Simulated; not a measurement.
# Optical response of NaI

NaI (space group Fm3̄m, No. 225), a = 6.473 Å. The program computed the response with PBEsol and spin–orbit coupling, from independent transitions between the bands, on a mesh of 10 × 10 × 10 k-points with the bands interpolated in between, with Gaussian lines of 0.17 eV full width.

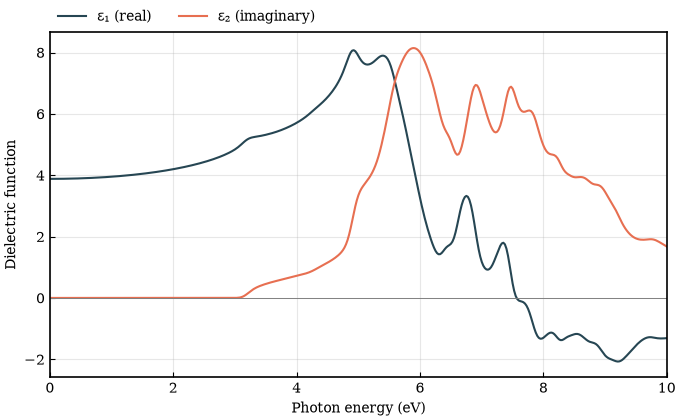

**What refractive index does the plot give for light well below the gap?** √3.88 = 1.97.

**At which photon energy is ε₂ largest?** At 5.9 eV.

Excitons are missing, so measured absorption is stronger near its onset. Local fields are left out too. The gap of PBEsol is as a rule too small: direct transitions that show just above it here may need more energy in the real crystal.

The run (SCF, optical response and bands, PBEsol, spin-orbit, NaI, 2 atoms, k-mesh 6×6×6, cutoff 420 eV, dense mesh 10×10×10) took 32 s on 8 threads of Arm Neoverse V1, shared host.
